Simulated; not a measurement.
# Charge state 0 of B_i (4-fold void) in MgB2C2 (Pnnm), part 2 of 2

How does the lattice of MgB2C2 (Pnnm) respond to B_i (4-fold void) at charge 0, and which states lie at the filling edge? The model is a cell of 80 host atoms with 1 B put in.

Plane-wave PAW DFT, LDA; relaxation and single points of a defect supercell.

So far: Set-up; Geometry, LDA.

### 2. Geometry, LDA (continued)

Level of this step: plane-wave PAW DFT, LDA; relaxation of all atoms of a defect supercell.

Step by step:

```csv
step,energy less that of the first step (eV),largest force component (eV/Å)
1,0.0000,4.8522
2,-4.6887,2.5687
3,-6.1738,1.1615
4,-6.5447,0.5366
5,-6.6050,0.3140
6,-6.6108,0.2928
7,-6.6452,0.2475
8,-6.6907,0.4997
9,-6.7391,0.4097
10,-6.8572,0.3738
11,-6.9975,0.8290
12,-7.2774,0.6882
13,-7.1968,2.3870
14,-7.3516,1.3498
15,-7.3983,0.2495
16,-7.3444,0.3008
17,-7.4201,0.0579
18,-7.4206,0.0861
19,-7.4222,0.0227
20,-7.4223,0.0096
```

Relaxation steps 13, 16 were tried and not accepted.

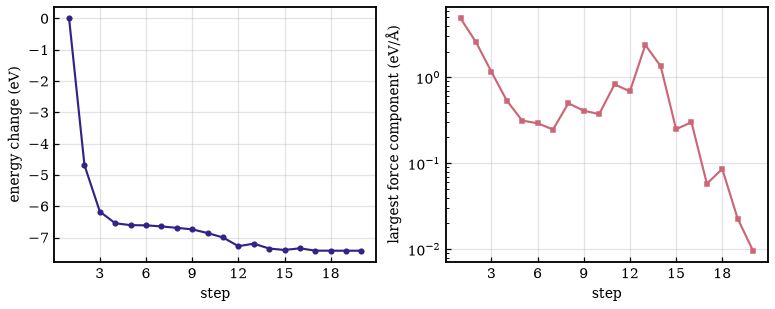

Energy and largest force along the relaxation.

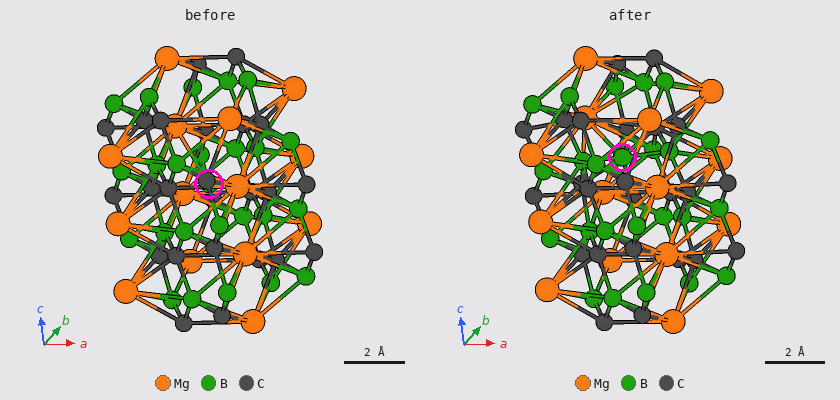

Before and after: the atoms that start within 5 Å of the centre. B81, which moves most, is ringed if it is among them.

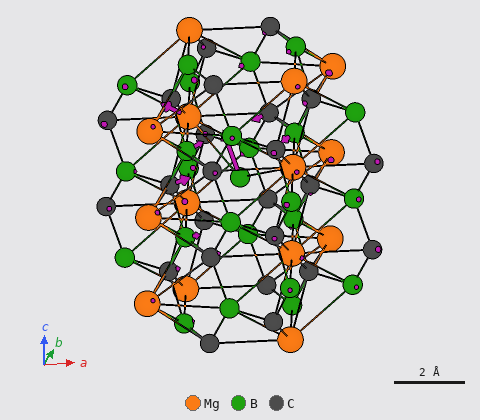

Displacements in the relaxation from the typed sites near the centre, exaggerated, the mean shift taken out; the longest in the cell stands for 0.94 Å.

The atoms that moved most (Å, from the sites as typed, ahead of the random displacement, the mean shift of all atoms taken out):

```csv
atom,dx,dy,dz,length
B81,-0.663,0.164,0.647,0.941
Mg63,-0.572,-0.063,0.040,0.577
C56,0.043,0.381,0.031,0.385
C79,-0.055,-0.266,-0.062,0.278
B71,0.102,0.202,0.111,0.252
B69,0.010,-0.232,-0.059,0.239
B51,0.055,0.175,-0.006,0.183
Mg62,0.087,-0.133,-0.014,0.159
```

The largest force component ends at 0.0096 eV/Å, within the tolerance of 0.02 eV/Å. The energy fell by 7.42 eV, counted from the randomly displaced start.

Neighbours of B81 at the end:

```csv
atom,distance (Å)
C79,1.646
C56,1.700
B71,1.706
B69,1.764
B47,2.251
Mg63,2.273
C54,2.598
C76,2.644
B67,2.692
```

Among the atoms that came to bonding distance: B69–B81 1.76 Å (from 2.04); B71–B81 1.71 Å (from 2.04); C79–B81 1.65 Å (from 2.48).

### 3. Single point on the relaxed structure

This run also reports how far each state near the gap is spread, and the spin density at the nuclei.

q0_M1.point/input.yaml

```yaml
crystal:
  checkpoint: "../q0_M1.relax.run"
  host: checkpoint
basis:
  ecutwfc: 420
  xc_grid: 2
hamiltonian:
  xc: lda
kpoints:
  mp_grid: { grid: [1, 1, 1], shift: [0.25, 0.25, 0.25] }
magnetization:
  spin_polarized: true
  initial_magnetization: 1
  spin_locking: { lock_magnetization: hard }
scf:
  occupations: { method: fixed }
  max_iter: 80
output:
  forces: true
  eigenvalues: true
  charged_corrections:
    epsilon: [10.44, 6.47, 9.4]
    static_epsilon: [15.65, 10.18, 13.2]
    defect_position: [0.25, 0.75, 0.647256]
  eigenstates: { localisation: true }
  populations: true
  efg: {}
checkpoint:
  write: "../q0_M1.point.run"
  compress: false
  write_wavefunctions: false
  write_every: 100000
```

Launch:

```console
> dft run input.yaml --threads 4 --pin off --max-ram 6594MiB --backend cpu --events-out ev --progress --plain --runs-dir out
```

Numbers of over 12 decimals in the logs are rounded to 6 here.

Log:

```text
[...]
crystal.checkpoint: the structure is that of <dir>, a `relax` run, at its step 20: its result, under lda at a charge of 0 e; 81 atoms read, 0 with a starting moment; no density is read with it (checkpoint.read); crystal.structure_sha256 for this input is
[...]
Crystal: 81 atoms, lattice volume = 711.194 Å³
Basis set: ecut = 420 eV, 13849 PW (Γ), exchange–correlation on 120×120×150 points (8 copies of the dense FFT grid, shifted against one another)
Bands: 275, of which v1, the nominal top of the filled ones, is band 194 counted from 1 (193 counted from 0)
Symmetry: 1 space group operations
[...]
k-points: 1
[...]
Starting moments: Σ|m| = 1 μB on 81 of 81 sites
[...]
SCF iter   1: F=—  HF=-43194.837966 eV  |F-HF|=—  |Δ(HF+E_count)|=         —  Δρ=5.80e-2 (↑5.71e-2 ↓5.80e-2)  dr2=1.15e2  dr2_m=4.94e-2  M=1.000 μB ∫|m|=1.002 μB  β_m=0.30  ethr=3.10e-3  ⟨swp⟩=5.0  Hψ=1828  notcnv=0  defer=152
[...]
SCF iter  10: F=-43153.465667 eV  HF=-43153.465667 eV  |F-HF|=4.90e-9  |Δ(HF+E_count)|=   2.06e-7  Δρ=1.47e-6 (↑1.47e-6 ↓1.46e-6)  dr2=7.07e-8  dr2_m=1.61e-10  M=1.000 μB ∫|m|=1.062 μB  ethr=2.58e-11  ⟨swp⟩=17.0  Hψ=3834  notcnv=0
SCF 1 converged in 10 iterations: F = -43153.465667 eV  dr2 = 7.07e-8
[...]
SCF converged after 10 iterations
Stability checked in part: among states of this total moment the steps that led to this state did not find it unstable. No probe was made; neither looks for a lower state of another moment (fixed_total_moment; see scf.lower_state_search)
Magnetization: 1.0000 μB (194.0000 up, 193.0000 down)
Absolute magnetization: 1.0628 μB (∫|ρ↑−ρ↓|, with the PAW one-centre terms)
[...]
Per-site moments (μB) at R_I (Å): [(0.000940383, 0.937850), (0.00139648, 0.929848), (0.00263903, 0.940752), [... 78 left out ...]
Free energy (F): -43153.465667 eV
[...]
Internal energy: -43153.465667 eV  (E = F + TS)
E sigma→0 (E₀):  -43153.465667 eV
Fermi energy:    9.159024 (↑ 9.159024, ↓ 8.520845) eV
[...]
--- Forces (eV/Å), atoms counted from 1 ---
  atom   1  Mg     0.00028258     0.00032925     0.00060198
  atom   2  Mg     0.00066242    -0.00017659    -0.00168200
  [... 44 atoms left out ...]
  atom  47  B      0.00148757     0.00075169     0.00102592
  [... 1 atom left out ...]
  atom  49  B      0.00080740     0.00075635    -0.00196646
  [... 1 atom left out ...]
  atom  51  B     -0.00123465    -0.00088308    -0.00364666
  [... 2 atoms left out ...]
  atom  54  C      0.00016329     0.00140676    -0.00105358
  [... 1 atom left out ...]
  atom  56  C     -0.00961166     0.00120618    -0.00391432
  [... 12 atoms left out ...]
  atom  69  B     -0.00270291    -0.00209602     0.00058353
  [... 1 atom left out ...]
  atom  71  B      0.00944168    -0.00532108     0.00327144
  [... 5 atoms left out ...]
  atom  77  C     -0.00383418    -0.00006609     0.00219173
  [... 1 atom left out ...]
  atom  79  C      0.00296095     0.00522625    -0.00388793
  [... 1 atom left out ...]
  atom  81  B     -0.00338926     0.00071175    -0.00084017
  max |Σ_I F_I| component: 8.62e-6 eV/Å
--- PAW observables at the nuclei: V_zz in 10²¹ V/m², potentials from the cell's mean, atoms counted from 1 ---
  [... 92 lines on atoms farther from the defect left out ...]
  atom  47  B  V_zz =    +3.000479   η = 0.1344   by run symmetry: allowed
            electrostatic potential = -325.597640 V   contact ρ = 476.249712 e/Å³   contact ρ_s (e/Å³): all electrons -0.000825, valence +0.008597
  [... 2 lines on atoms farther from the defect left out ...]
  atom  49  B  V_zz =    +3.120065   η = 0.1222   by run symmetry: allowed
[...]
atom  51  B  V_zz =    +3.132047   η = 0.2950   by run symmetry: allowed
[...]
atom  54  C  V_zz =    +2.546612   η = 0.0682   by run symmetry: allowed
[...]
atom  56  C  V_zz =    +1.829645   η = 0.2807   by run symmetry: allowed
[...]
atom  69  B  V_zz =    +1.134759   η = 0.7285   by run symmetry: allowed
[...]
atom  71  B  V_zz =    -1.300168   η = 0.6919   by run symmetry: allowed
[...]
atom  77  C  V_zz =    +1.952767   η = 0.2845   by run symmetry: allowed
[...]
atom  79  C  V_zz =    +2.657951   η = 0.4453   by run symmetry: allowed
[...]
atom  81  B  V_zz =    -1.472308   η = 0.9414   by run symmetry: allowed
[...]
--- Band table (eV) ---
[...]
--- Löwdin populations: 81 sites ---
  site symbol       q [e]    m [muB]
     0     Mg      8.3044     0.0009
     1     Mg      8.3072     0.0020
  [... 44 atoms left out ...]
    46      B      3.1002     0.0204
  [... 1 atom left out ...]
    48      B      3.1518     0.0313
  [... 1 atom left out ...]
    50      B      3.0892     0.0220
  [... 2 atoms left out ...]
    53      C      4.6166     0.0180
  [... 1 atom left out ...]
    55      C      4.5093     0.0106
  [... 12 atoms left out ...]
    68      B      3.2538     0.0592
  [... 1 atom left out ...]
    70      B      3.1315     0.0512
  [... 5 atoms left out ...]
    76      C      4.6522     0.0061
  [... 1 atom left out ...]
    78      C      4.4358     0.0012
  [... 1 atom left out ...]
    80      B      3.0474     0.2918
  spilling = 0.005139 (of n_electrons = 387.000000)
```

Elapsed: 44 s, on 4 threads of Arm Neoverse V1, shared host; peak memory 2.1 GiB; 2.9 min of CPU time.

States next to the filling edge at the first k-point, on the run's own zero (eigenstates.tsv). The participation number counts the atoms that a state is spread over, of 81; bands count from 0.

```csv
spin,band,energy (eV),occupation,participation,largest share on,share
down,187,7.543,1.00,41.0,C36,0.06
down,188,7.596,1.00,37.8,C17,0.07
down,189,7.726,1.00,54.4,C17,0.03
down,190,7.830,1.00,50.2,C20,0.04
down,191,8.126,1.00,56.2,C20,0.03
down,192,8.521,1.00,29.6,B81,0.11
down,193,9.353,0.00,23.6,B81,0.16
down,194,9.762,0.00,48.8,B46,0.05
down,195,9.943,0.00,48.1,B72,0.05
down,196,9.998,0.00,47.0,B51,0.06
down,197,10.217,0.00,47.1,B32,0.06
up,188,7.582,1.00,38.5,C17,0.07
up,189,7.714,1.00,54.4,C17,0.03
up,190,7.819,1.00,49.9,C20,0.04
up,191,8.105,1.00,55.5,C20,0.03
up,192,8.458,1.00,32.0,B81,0.10
up,193,9.159,1.00,19.1,B81,0.19
up,194,9.729,0.00,49.2,B46,0.05
up,195,9.913,0.00,47.0,B46,0.06
up,196,9.959,0.00,50.9,B51,0.06
up,197,10.197,0.00,47.1,B32,0.06
up,198,10.296,0.00,49.6,B48,0.05
```

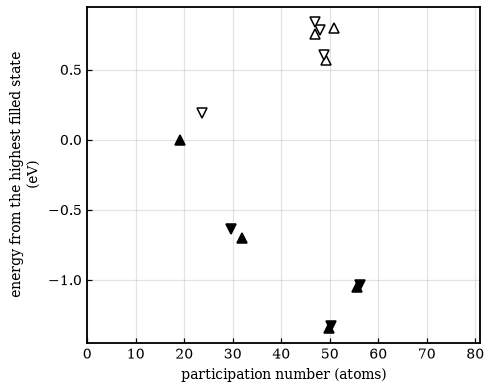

States next to the filling edge at the first k-point: energy against spread. Filled marks are occupied, open marks empty; triangles up and down are the spins.

Under LDA at one point at (¼, ¼, ¼), the highest filled state is spin up, spread over 19 of 81 atoms, and the lowest empty one, 0.19 eV above it, is spin down, spread over 24 of 81 atoms.

Valence electrons by atom (Löwdin), nearest atoms first, with the excess over far atoms of the same element, which can also hold differences between inequivalent host sites (the log counts sites from 0):

```csv
atom,distance from the centre (Å),electrons,excess
B81,0.95,3.047,-0.113
C56,1.74,4.509,-0.131
B69,1.83,3.254,0.093
B71,1.94,3.131,-0.029
C54,2.05,4.617,-0.024
B51,2.22,3.089,-0.072
C79,2.27,4.436,-0.205
B49,2.37,3.152,-0.009
```

The largest moments in the atoms' spheres: B81 0.10, B71 0.02, B69 0.02, B67 0.02, B11 0.01, B51 0.01 μB.

Contact couplings A = (2/3) μ0 ge μB gN μN ρs / (2S h), for each element's most abundant magnetic isotope:

```csv
atom,isotope,distance from the centre (Å),contact spin density (e/Å³),A (MHz)
B67,11B,3.54,0.101,21.6
C76,13C,3.26,0.0810,13.5
B81,11B,0.95,0.0557,11.8
Mg63,25Mg,3.10,0.280,-11.4
B51,11B,2.22,0.0494,10.5
C79,13C,2.27,-0.0412,-6.9
C54,13C,2.05,0.0346,5.8
Mg61,25Mg,4.28,0.102,-4.1
Mg4,25Mg,4.53,0.101,-4.1
C77,13C,2.54,0.0232,3.9
```

From the caveats of place-levels on the LDA run of this state at one point at (¼, ¼, ¼), each cut to its opening words:

- charge 0 (1 μB): its alignment with the host at atomic sites is doubtful: the mean over the far sites moves by -0.0652 eV from their farther parts to their nearer, more than [...]

### 4. Outcome

* charge: 0
* total moment: 1.00 μB, locked in the input
* energy gained in the first finished relaxation of this state as set up: 7.42 eV, from the start as set up
* largest displacement from the places given at the start: 0.94 Å
* neighbours of B81: C 1.65, C 1.70, B 1.71, B 1.76, B 2.25, Mg 2.27 Å
* highest filled state at the first k-point: spin up, spread over 19 of 81 atoms
* lowest empty state at the first k-point: 0.19 eV above it, spin down, spread over 24 of 81 atoms
* largest contact hyperfine coupling: 22 MHz (11B, B67)

What this shows: At charge 0 the cell relaxes by 7.42 eV from its start (a figure that depends in part on that start) in its first finished relaxation; after the last one (LDA) atoms stand up to 0.94 Å from the places given at the start; at the first k-point the highest filled state is spread over 19 of 81 atoms and the lowest empty one lies 0.19 eV above it. place-levels (LDA) holds charge 0 at 1 μB, and puts (+1/0) at 0.65 eV above the valence top, with a gap of 1.18 eV. The energy fell by 7.422 eV from the randomly displaced start; against the sites as typed, B81 ends farthest off, by 0.94 Å, once the mean shift is taken out. B81 ends 0.95 Å from where it was put, so the defect's name tells the start alone. What this leaves open: one k-point off the zone centre stands for the whole zone; the images are only 8.4 Å apart; LDA makes the gap too small and tends to spread out bound carriers.

[Logs are printed without paths, hosts, clocks, repeated set-up lines and the standing remarks that a program may print on its own settings, such as how far it seeks lower states.]

[Hosts, paths, dates, database ids (printed as entryN), source tags and the programs' standing remarks are cut or masked in the printed files.]

[A defect's name tells the site on which it was built; relaxed atoms can leave that site.]

[For some hosts the program warned that the k-mesh of the response run may be too coarse for force constants and the static dielectric constant; such warnings are not shown here.]
